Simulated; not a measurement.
# PbI2 (P6_3mc): band gap by G0W0 on LDA

Wanted: the gap of PbI2 (P6_3mc) with a many-body correction, and the time that it takes.

Main program and level: unnamed code; LDA, then G0W0 on it, plane waves, PAW.

## 1. Set-up

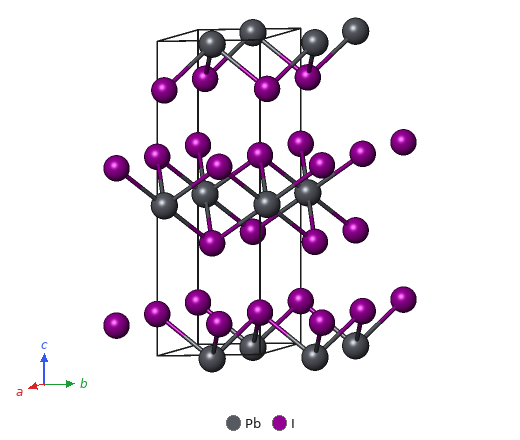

The starting structure, seen slightly off an axis (lead dark grey, iodine purple). 2×2×1 cells are drawn. Bonds to atoms that aren't drawn are left out. Some periodic images of atoms are drawn too.

Coordinates:

```cif
data_structure
_symmetry_space_group_name_H-M 'P 1'
_symmetry_Int_Tables_number 1
_cell_length_a 4.5570
_cell_length_b 4.5570
_cell_length_c 13.9580
_cell_angle_alpha 90.000
_cell_angle_beta 90.000
_cell_angle_gamma 120.000
_cell_volume 251.02
loop_
_atom_site_label
_atom_site_type_symbol
_atom_site_fract_x
_atom_site_fract_y
_atom_site_fract_z
_atom_site_occupancy
Pb1 Pb 0.33333 0.66667 0.00000 1
Pb2 Pb 0.66667 0.33333 0.50000 1
I3 I 0.33333 0.66667 0.36700 1
I4 I 0.66667 0.33333 0.86700 1
I5 I 0.00000 0.00000 0.63300 1
I6 I 0.00000 0.00000 0.13300 1
```

The cell and positions come from the Crystallography Open Database and are kept as given unless a step says otherwise. This is not the form that PbI2 usually takes at ambient conditions. Spin-orbit coupling is left out unless a step names it. The default PAW set here is soft_2. Its files were made with PBE.

## 2. Bands along the symmetry lines

Levels along a band path and on the mesh show where this functional puts the band edges.

This step: DFT, LDA, plane waves, PAW.

File input.yaml:

```yaml
crystal:
  lattice:
    - [4.557, 0.0, 0.0]
    - [-2.2785, 3.946477765, 0.0]
    - [0.0, 0.0, 13.958]
  atoms:
    - { symbol: Pb, position: [0.3333333333, 0.6666666667, 0.0] }
    - { symbol: Pb, position: [0.6666666667, 0.3333333333, 0.5] }
    - { symbol: I, position: [0.3333333333, 0.6666666667, 0.367] }
    - { symbol: I, position: [0.6666666667, 0.3333333333, 0.867] }
    - { symbol: I, position: [0.0, 0.0, 0.633] }
    - { symbol: I, position: [0.0, 0.0, 0.133] }
kpoints:
  mp_grid: { grid: [6, 6, 2] }
  band_path:
    path:
      - [[0.0, 0.0, 0.0], [0.5, 0.0, 0.0], [0.33333333, 0.33333333, 0.0], [0.0, 0.0, 0.0], [0.0, 0.0, 0.5], [0.5, 0.0, 0.5], [0.33333333, 0.33333333, 0.5], [0.0, 0.0, 0.5]]
      - [[0.5, 0.0, 0.5], [0.5, 0.0, 0.0]]
      - [[0.33333333, 0.33333333, 0.5], [0.33333333, 0.33333333, 0.0]]
    npoints: 10
hamiltonian:
  xc: lda
scf:
  occupations: { method: fermi_dirac, width: 0.02 }
  n_extra_bands: 6
output:
  eigenvalues: true
  write_density: true
  write_potential: true
  elf: true
  volumetric_format: npy
```

Launch:

```bash
$ dft run input.yaml --threads 3 --pin off --max-ram 64512MiB --backend cuda --events-out ev --progress --plain --runs-dir out --devices 1 --max-vram 24GiB  # rebuilt from the run's record
```

Numbers of over 12 decimals in the logs are rounded to 6 here.

The program printed:

```text
scf.n_extra_bands = 6 over 48 filled bands (N_el = 96.0): the run solves 54 bands
GPUs: using 1 of 1 available (devices: 1).
Engine: dft, x86_64-unknown-linux-gnu
Pseudopotentials: kind: paw
Pseudopotential: Pb, paw, valence charge 14, recommended cutoff 420 eV (normal), Pb.paw
Pseudopotential: I, paw, valence charge 17, recommended cutoff 420 eV (normal), I.paw
Functional definition: SPW92
  exchange = slater_x
  correlation = pw_c
device memory: the entry about to start is reckoned to put 5.2 GiB on a device that reports 57.4 GiB free (of which the cap on the GPU budget leaves the run 24.0 GiB)
GPU FFT provider: cuFFT
GPU libraries: cuBLAS 13.8.2, cuFFT 12.4.0, cuSOLVER 12.3.4
Crystal: 6 atoms, lattice volume = 251.022 Å³
Basis set: ecut = 420 eV, 4937 PW (Γ)
Bands: 54, of which v1, the nominal top of the filled ones, is band 48 counted from 1 (47 counted from 0)
Symmetry: 12 space group operations
Space group: P63mc (ITA 186), of the structure as read, at distance tolerance 6.3e-5 Å
k-points: 14 of 72
Non-local potential: Pb, projectors of the file, l = 0: 2, l = 1: 2, l = 2: 2, l = 3: 2
Non-local potential: I, projectors of the file, l = 0: 2, l = 1: 2, l = 2: 2, l = 3: 2
PAW form: soft (Blöchl's): semilocal exchange-correlation on the pseudo side does not see the compensation charge
PAW frozen core: Pb, regenerated for the run's functional, and the local potential with it (the file was generated under x = pbe(κ = 0.804, μ = 0.219515), c = pbe(β = 0.066725))
PAW frozen core: I, regenerated for the run's functional, and the local potential with it (the file was generated under x = pbe(κ = 0.804, μ = 0.219515), c = pbe(β = 0.066725))
PAW one-centre angular grid: Pb, 590 points (default); XC on 64 Gauss nodes
PAW one-centre angular grid: I, 590 points (default); XC on 64 Gauss nodes
Initial density: superposition of atomic densities (neutral atoms: chi_scale 0, normalization atom), corrected by the library's trained network
Initial wavefunctions: pseudopotential atomic-orbital guess
GPU buffer pool allocated for 98304 grid points (all kernels)
GPU transforms: local potential and band sums: pruned to the plane-wave sphere, on 30×32×96
Functional: x = slater, c = lda
SCF iter   1: F=—  HF=-52631.617100 eV  |F-HF|=—  |Δ(HF+E_count)|=         —  Δρ=4.05e-3  dr2=3.33e-2  ethr=1.77e-3  ⟨swp⟩=8.9  Hψ=3340  notcnv=0
preconditioner: auto → Resta (q_TF=auto, 2.324 Å⁻¹)  ε∞=3.1  [insulator: Δε(μ)=1.998 eV  Ē_g=12.077 eV  σ=0.020 eV  W_gap=1.00  n_scr=52 (ndim 8)  ℏωp=17.5 eV  f_vac=0.120  D(μ)=0.00/eV (n_scr^D=0)  ε∞_Penn≈3.1]
SCF iter   2: F=—  HF=-52631.607467 eV  |F-HF|=—  |Δ(HF+E_count)|=   9.63e-3  Δρ=2.18e-3  dr2=6.69e-3  ethr=3.47e-5  ⟨swp⟩=3.4  Hψ=1336  notcnv=0  defer=25
SCF iter   3: F=—  HF=-52631.606752 eV  |F-HF|=—  |Δ(HF+E_count)|=   7.16e-4  Δρ=3.49e-4  dr2=2.83e-4  ethr=6.97e-6  ⟨swp⟩=2.1  Hψ=1193  notcnv=0  defer=25
SCF iter   4: F=—  HF=-52631.606969 eV  |F-HF|=—  |Δ(HF+E_count)|=   2.18e-4  Δρ=1.04e-4  dr2=3.60e-5  ethr=2.94e-7  ⟨swp⟩=2.0  Hψ=1403  notcnv=0  defer=25
SCF iter   5: F=—  HF=-52631.606970 eV  |F-HF|=—  |Δ(HF+E_count)|=   1.04e-6  Δρ=2.35e-5  dr2=2.08e-6  ethr=3.75e-8  ⟨swp⟩=2.0  Hψ=972  notcnv=0  defer=25
SCF iter   6: F=—  HF=-52631.606971 eV  |F-HF|=—  |Δ(HF+E_count)|=   9.82e-7  Δρ=7.75e-6  dr2=2.69e-7  ethr=2.16e-9  ⟨swp⟩=2.1  Hψ=1316  notcnv=0  defer=25
SCF iter   7: F=-52631.606971 eV  HF=-52631.606971 eV  |F-HF|=8.02e-9  |Δ(HF+E_count)|=   1.25e-7  Δρ=2.35e-6  dr2=3.27e-8  ethr=1.04e-10  ⟨swp⟩=8.5  Hψ=2009  notcnv=0
SCF 1 converged in 7 iterations: F = -52631.606971 eV  dr2 = 3.27e-8
  greatest PAW one-centre occupation: 1.000 electrons in one spin orbital (limit 2), on the I atom at site 3 (counted from 0), in its partial waves of l = 2
device memory: the entry about to start is reckoned to put 12.1 GiB on a device that reports 57.4 GiB free (of which the cap on the GPU budget leaves the run 24.0 GiB)
NSCF: frozen V_eff on 93 k-points, pencils in batches of 32, up to order 240
SCF converged after 7 iterations
Free energy (F): -52631.606971 eV
Harris-Foulkes:  -52631.606971 eV  (|F-HF|=8.02e-9)
Internal energy: -52631.606971 eV  (E = F + TS)
E sigma→0 (E₀):  -52631.606971 eV
Fermi energy:    5.872059 eV
--- Per-component energies (eV) ---
  E_band       = -1769.562609
  E_kinetic    = 1332.462769
  E_local      = -11014.980652  (includes V_loc(G=0)·N_el)
  E_nonlocal   = 363.953717
  E_hartree    = 5335.234417
  E_xc         = -947.654499
  E_vxc        = -781.472567  (∫ρ·V_xc dr)
  E_paw        = -38837.951228  (= ΣΔE_a)
  E_vpaw       = -2340.003755  (= ΣTr[D̂ρ^β])
  E_aug_tail   = 0.000309  (compensation charges beyond the density's cutoff)
  E_ewald      = -8865.641237
  E_core_change = 2.969433  (= ΣΔE_core)
  E_smearing   = -0.000000  (= −TS)
  E_closure    = 0.000000  (closes the sum)
  Σ components = -52631.606971   (vs F -52631.606971, Δ=0.00e0)
--- Band table (eV; the first three rows and the last of 14) ---
  k-point 0: bands = [... 44 lower, 4.1120, 4.1157, 4.1157, 4.8564, 6.8877, 7.1381, 7.9427, 7.9427, ... 2 higher]
  k-point 1: bands = [... 44 lower, 4.0476, 4.0476, 4.5634, 4.5634, 7.0138, 7.0138, 7.9916, 7.9916, ... 2 higher]
  k-point 2: bands = [... 44 lower, 4.1730, 4.2325, 4.5185, 4.6826, 7.3646, 7.6644, 8.0634, 8.1708, ... 2 higher]
  k-point 13: bands = [... 44 lower, 3.6817, 3.6817, 4.4486, 4.4486, 8.4663, 8.4663, 8.5255, 8.5255, ... 2 higher]
```

It took 5.3 s on 1 × NVIDIA H100 80GB HBM3 (shared by 3 runs) with 3 threads of AMD EPYC 7R13 (Zen 3), shared host; peak memory 1.2 GiB; 10 s of CPU time.

Reading the cycles: dr2 is the Hartree energy of the density residual (eV), the measure of convergence; HF is the Harris–Foulkes estimate of the energy, which meets the free energy F at convergence.

Numbers from this step:

* filled bands: 48
* gap: 2.031 eV
* valence top at: Γ
* conduction bottom at: Γ
* least direct gap: 2.031 eV

Over mesh and path the gap is 2.031 eV, direct, at k = Γ.

The electronic bands at the labelled points (eV, zero at the top of the highest nominally filled band):

```csv
point,band 45,band 46,band 47,band 48,band 49,band 50,band 51,band 52
Γ,-0.74,-0.74,-0.74,0.00,2.03,2.28,3.09,3.09
M,-1.05,-0.90,-0.77,-0.68,2.70,3.14,3.57,3.87
K,-1.38,-0.77,-0.27,-0.27,3.19,3.51,3.51,4.17
Γ,-0.74,-0.74,-0.74,0.00,2.03,2.28,3.09,3.09
A,-0.81,-0.81,-0.29,-0.29,2.16,2.16,3.14,3.14
L,-0.95,-0.95,-0.58,-0.58,2.85,2.85,3.79,3.79
H,-1.17,-1.17,-0.41,-0.41,3.61,3.61,3.67,3.67
A,-0.81,-0.81,-0.29,-0.29,2.16,2.16,3.14,3.14
jump to L,-0.95,-0.95,-0.58,-0.58,2.85,2.85,3.79,3.79
M,-1.05,-0.90,-0.77,-0.68,2.70,3.14,3.57,3.87
jump to H,-1.17,-1.17,-0.41,-0.41,3.61,3.61,3.67,3.67
K,-1.38,-0.77,-0.27,-0.27,3.19,3.51,3.51,4.17
```

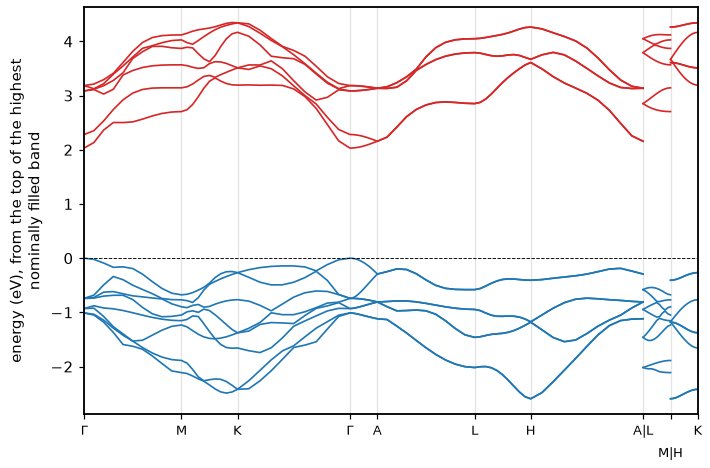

Electronic bands along the path; lines of filled and empty bands in two colours.

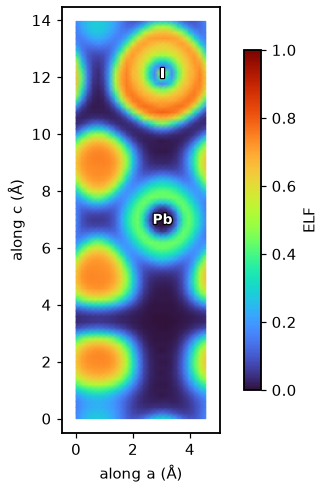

ELF in the ac plane at fractional y = 0.333, with atoms of Pb and I within 0.2 Å of it. It is the smooth field of the valence electrons, not physical close to the nuclei.

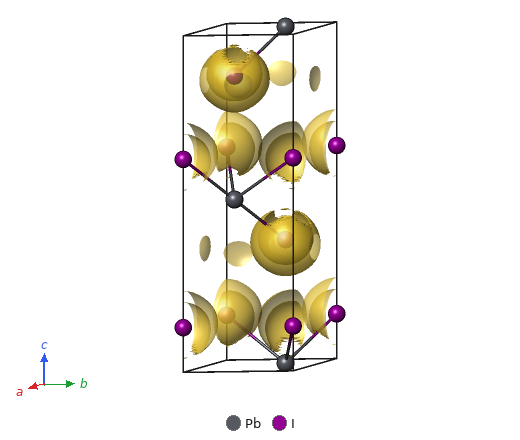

Surface of ELF = 0.71. Bonds to atoms that aren't drawn are left out.

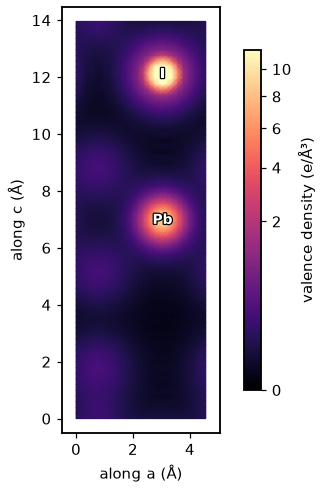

Valence density in the ac plane at fractional y = 0.333, with atoms of Pb and I within 0.2 Å of it. It is the smooth field of the valence electrons, not physical close to the nuclei. The colour scale is stretched toward low values.

## 3. G0W0 on the 6×6×2 mesh

G0W0 replaces the xc potential by a self-energy built once from the orbitals of the start. Levels are corrected in the window of bands that the input names, at points of the mesh.

This step: G0W0 on LDA, plane waves, PAW.

input.yaml, the sections that differ from step 2:

```yaml
kpoints:
  mp_grid: { grid: [6, 6, 2] }
scf:
  occupations: { method: fixed }
gw:
  n_empty_bands: 1263
  ecut_chi: 170.0
  qp_bands: [v2, c2]
  qp_kpoints: band_edges
  screening: { model: contour_deformation }
# crystal, hamiltonian: as in step 2
# output: removed
```

The program printed:

```text
GPUs: using 1 of 1 available (devices: 1).
[...]
GPU FFT provider: cuFFT
GPU libraries: cuBLAS 13.8.2, cuFFT 12.4.0, cuSOLVER 12.3.4
Crystal: 6 atoms, lattice volume = 251.022 Å³
Basis set: ecut = 420 eV, 4937 PW (Γ)
Bands: 58, of which v1, the nominal top of the filled ones, is band 48 counted from 1 (47 counted from 0)
Symmetry: 12 space group operations
[...]
k-points: 14 of 72
[...]
GPU buffer pool allocated for 98304 grid points (all kernels)
[...]
SCF iter   1: F=—  HF=-52631.618326 eV  |F-HF|=—  |Δ(HF+E_count)|=         —  Δρ=4.04e-3  dr2=3.33e-2  ethr=1.77e-3  ⟨swp⟩=5.0  Hψ=2776  notcnv=0  defer=106
[...]
SCF iter   7: F=-52631.606971 eV  HF=-52631.606971 eV  |F-HF|=1.08e-8  |Δ(HF+E_count)|=   9.20e-8  Δρ=2.34e-6  dr2=3.31e-8  ethr=1.04e-10  ⟨swp⟩=15.6  Hψ=3884  notcnv=0
SCF 1 converged in 7 iterations: F = -52631.606971 eV  dr2 = 3.31e-8
[...]
NSCF: frozen V_eff on 14 k-points
the band table was solved once the SCF had ended and its energy, with any forces and stress, was formed, with the checks that follow a solve (3513 applications of the Hamiltonian). They found nothing against the state; the energy, forces and stress were not computed again (output.eigenvalues in the input reference)
[...]
G₀W₀ screening: q 1/14
[... further progress lines ...]
SCF converged after 7 iterations
Free energy (F): -52631.606971 eV
[...]
Internal energy: -52631.606971 eV  (E = F + TS)
E sigma→0 (E₀):  -52631.606971 eV
Fermi energy:    4.856360 eV
[...]
--- Band table (eV; the first three rows and the last of 14) ---
  k-point 0: bands = [... 44 lower, 4.1120, 4.1157, 4.1157, 4.8564, 6.8877, 7.1381, 7.9427, 7.9427, ... 6 higher]
  k-point 1: bands = [... 44 lower, 4.0476, 4.0476, 4.5634, 4.5634, 7.0138, 7.0138, 7.9916, 7.9916, ... 6 higher]
  k-point 2: bands = [... 44 lower, 4.1730, 4.2325, 4.5185, 4.6826, 7.3646, 7.6644, 8.0634, 8.1708, ... 6 higher]
  k-point 13: bands = [... 44 lower, 3.6816, 3.6816, 4.4486, 4.4486, 8.4663, 8.4663, 8.5255, 8.5255, ... 6 higher]
--- G₀W₀: contour deformation, 7 samples at zero and on the imaginary axis and 2 off it, 72 q-points, 1263 empty bands' worth ---
  eigenvalues of the whole cell's RPA ε∞ on this k-mesh (on a slab, of 1 + 4πα/V) = 4.9066, 6.6079, 6.6079; static W/v taken at q = 0 is 0.164212
  bands read: the sum over 1311 bands ends inside a degenerate multiplet in 7 slots, whose members it reads at an even weight; the widest, k=1: bands 1311 to 1312 (counted from 1) at 1/2 each
  gw.qp_kpoints: band_edges: 14 of 14 stored k-points solved, in 1 pass; an edge of the gap read off the rows below is read off those points alone
    ik  band        ε_KS         Σx   Σc(E_QP)       V_xc       Z   E_QP_lin       E_QP  E_QP is
     0    47      4.1157   -17.4613     1.6788   -15.0299  0.7469     3.3508     3.3631  root
     0    48      4.8564   -17.2910     0.9312   -15.7101  0.7634     4.1997     4.2067  root
     0    49      6.8877    -7.5313    -3.5656   -11.5434  0.7952     7.3369     7.3343  root
     0    50      7.1381    -7.6717    -3.5340   -11.6171  0.7905     7.5518     7.5495  root
     1    47      4.5634   -17.1061     1.1085   -15.3452  0.7584     3.9034     3.9111  root
     1    48      4.5634   -17.1061     1.1085   -15.3452  0.7584     3.9034     3.9111  root
     1    49      7.0138    -7.6404    -3.5365   -11.6002  0.7929     7.4393     7.4369  root
     1    50      7.0138    -7.6404    -3.5365   -11.6002  0.7929     7.4393     7.4369  root
     2    47      4.5185   -17.0996     1.1640   -15.2591  0.7574     3.8336     3.8422  root
     2    48      4.6826   -17.2721     1.0924   -15.5106  0.7594     4.0055     4.0135  root
     2    49      7.3646    -7.7921    -3.6049   -11.8492  0.7903     7.8196     7.8167  root
     2    50      7.6644    -8.2547    -3.6483   -12.3413  0.7833     8.1055     8.1026  root
     3    47      4.6274   -17.1741     1.1170   -15.3855  0.7588     3.9476     3.9558  root
     3    48      4.6274   -17.1741     1.1170   -15.3855  0.7588     3.9476     3.9558  root
     3    49      7.5179    -8.1534    -3.6117   -12.2073  0.7867     7.9630     7.9601  root
     3    50      7.5179    -8.1534    -3.6117   -12.2073  0.7867     7.9630     7.9601  root
     4    47      4.2282   -17.1368     1.5024   -14.9115  0.7498     3.4943     3.5054  root
     4    48      4.4707   -16.7294     1.1194   -14.9370  0.7587     3.7892     3.7976  root
     4    49      7.4614    -8.0131    -3.5714   -12.0174  0.7894     7.8970     7.8944  root
     4    50      7.9895    -8.3521    -3.6923   -12.4863  0.7805     8.4345     8.4314  root
     5    47      4.3128   -16.8393     1.2782   -14.8660  0.7546     3.6081     3.6178  root
     5    48      4.3128   -16.8393     1.2782   -14.8660  0.7546     3.6081     3.6178  root
     5    49      7.7390    -8.2006    -3.6278   -12.2627  0.7849     8.1761     8.1733  root
     5    50      7.7390    -8.2006    -3.6278   -12.2627  0.7849     8.1761     8.1733  root
     6    47      4.0873   -17.4472     1.7090   -14.9798  0.7457     3.3162     3.3290  root
     6    48      4.1796   -16.7172     1.3225   -14.6945  0.7533     3.4694     3.4795  root
     6    49      7.5612    -7.9187    -3.5808   -11.9260  0.7880     7.9903     7.9877  root
     6    50      7.9997    -8.2662    -3.6602   -12.3527  0.7816     8.4288     8.4260  root
     7    47      4.2756   -16.9647     1.3718   -14.8806  0.7529     3.5528     3.5632  root
     7    48      4.2756   -16.9647     1.3718   -14.8806  0.7529     3.5528     3.5632  root
     7    49      7.7085    -7.9219    -3.6009   -11.9524  0.7865     8.1409     8.1382  root
     7    50      7.7085    -7.9219    -3.6009   -11.9524  0.7865     8.1409     8.1382  root
     8    47      4.4122   -17.0548     1.2383   -15.1277  0.7554     3.7142     3.7234  root
     8    48      4.7128   -17.3230     1.1092   -15.5361  0.7594     4.0268     4.0350  root
     8    49      7.9791    -8.4262    -3.7111   -12.6039  0.7808     8.4491     8.4456  root
     8    50      8.0355    -8.6187    -3.6971   -12.7709  0.7811     8.4939     8.4906  root
     9    47      4.5624   -17.1773     1.1670   -15.3274  0.7576     3.8709     3.8795  root
     9    48      4.5624   -17.1773     1.1670   -15.3274  0.7576     3.8709     3.8795  root
     9    49      7.8990    -8.3371    -3.6686   -12.4664  0.7829     8.3630     8.3597  root
     9    50      7.8990    -8.3371    -3.6686   -12.4664  0.7829     8.3630     8.3597  root
[...]
11    47      4.4709   -17.1572     1.2608   -15.1985  0.7556     3.7637     3.7731  root
    11    48      4.4709   -17.1572     1.2608   -15.1985  0.7556     3.7637     3.7731  root
    11    49      8.0715    -8.3968    -3.6944   -12.5467  0.7808     8.5302     8.5269  root
    11    50      8.0715    -8.3968    -3.6944   -12.5467  0.7808     8.5302     8.5269  root
    12    47      4.5892   -17.2599     1.2064   -15.3605  0.7571     3.8872     3.8962  root
    12    48      4.5892   -17.2599     1.2064   -15.3605  0.7571     3.8872     3.8962  root
    12    49      8.0491    -8.1228    -3.6628   -12.2412  0.7828     8.5079     8.5047  root
    12    50      8.3677    -8.3938    -3.7536   -12.6116  0.7774     8.8356     8.8319  root
    13    47      4.4486   -16.8651     1.1917   -14.9900  0.7568     3.7562     3.7652  root
    13    48      4.4486   -16.8651     1.1917   -14.9900  0.7568     3.7562     3.7652  root
    13    49      8.4663    -8.7450    -3.7678   -12.9686  0.7752     8.9257     8.9221  root
    13    50      8.4663    -8.7450    -3.7678   -12.9686  0.7752     8.9257     8.9221  root
```

The job ended after 2.4 min (1 × NVIDIA H100 80GB HBM3 (shared by 3 runs) with 3 threads; peak memory 6.9 GiB).

Numbers from this step:

```
bands summed                                    : 1311
RPA ε∞ on this mesh (eigenvalues)               : 4.907, 6.608, 6.608
plane waves in the screening matrix             : 1265
q-points in the mesh                            : 72
G0W0 gap over the corrected points              : 3.128 eV
k of the valence top                            : 0, 0, 0
k of the conduction bottom                      : 0, 0, 0
starting gap on the mesh                        : 2.031 eV
Z at the valence top                            : 0.7634
Z at the conduction bottom                      : 0.7952
least direct G0W0 gap over the corrected points : 3.128 eV
```

Over all 14 irreducible mesh points the G0W0 gap is 3.128 eV, direct, at k = Γ. The LDA gap of this run on the mesh is 2.031 eV. The two states that bound the G0W0 gap lie that far apart at the start, so the correction of the gap is 3.128 − 2.031 = +1.097 eV.

Labels follow the order of the start: v1 is the top filled band, c1 the lowest empty one; levels that stay degenerate share a row, the window can cut a multiplet, doubted levels are not marked in this list, bands outside the window were not corrected, and the list may be a part of the corrected levels. The levels before and after the correction (eV, zero at the valence-band top of each column):

|  | conduction bottom | valence top |
| --- | --- | --- |
| Kohn-Sham | 2.03 | 0.00 |
| G0W0 | 3.13 | 0.00 |

|  | level | occupation | energy (eV) |
| --- | --- | --- | --- |
| Kohn-Sham | Γ v2 | 2 | -0.741 |
| Kohn-Sham | Γ v1 | 2 | 0.000 |
| Kohn-Sham | Γ c1 | 0 | 2.031 |
| Kohn-Sham | Γ c2 | 0 | 2.282 |
| G0W0 | Γ v2 | 2 | -0.844 |
| G0W0 | Γ v1 | 2 | 0.000 |
| G0W0 | Γ c1 | 0 | 3.128 |
| G0W0 | Γ c2 | 0 | 3.343 |

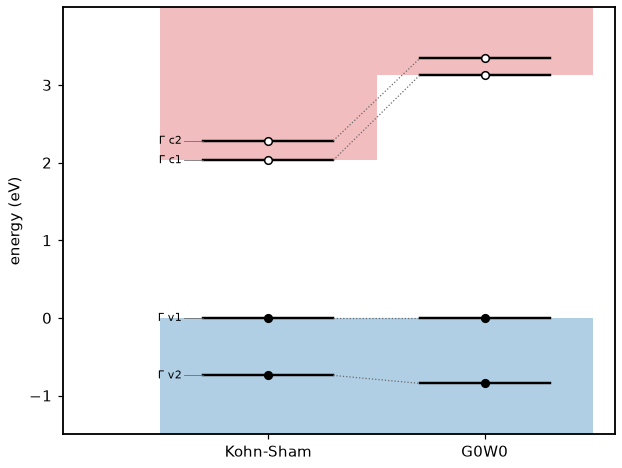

Levels before and after the correction. Shaded: valence and conduction bands. Filled marks are occupied levels, open marks empty ones.

The parts of the quasiparticle energy for the two states that bound the G0W0 gap, in eV on the run's own scale (QP = start + Σx + Σc − Vxc, with Σc at the quasiparticle energy):

```
             edge  k  band  start       Σx      Σc      Vxc      Z     QP
      valence top  Γ    48  4.856  −17.291   0.931  −15.710  0.763  4.207
conduction bottom  Γ    49  6.888   −7.531  −3.566  −11.543  0.795  7.334
```

[end of part 1 of 2]

[Paths, hosts, dates, memory and timing lines, banners, echoed tables and standing remarks are left out of the program output.]

[Logs are printed without paths, hosts, clocks, repeated set-up lines and the standing remarks that a program may print on its own settings, such as how far it seeks lower states.]

[Runs of the session that timed out or met a known fault of the program may be left out.]

[Cells called generated may have been cut or substituted from an entry of the Crystallography Open Database or the Materials Project.]

[Hosts, paths, dates, database ids (printed as entryN), source tags and the programs' standing remarks are cut or masked in the printed files.]

[Where an RPA ε∞ is given, it is that of the G0W0 mesh and is not shown converged in it. Names of k-points follow the symmetry that the program found, which can be lower than the space group named. Band edges on a path are those of the sampled points; other points can move an edge, and change direct to indirect where valleys lie close.]

[Hybrid gaps are those of their k-mesh and are not shown converged in it.]
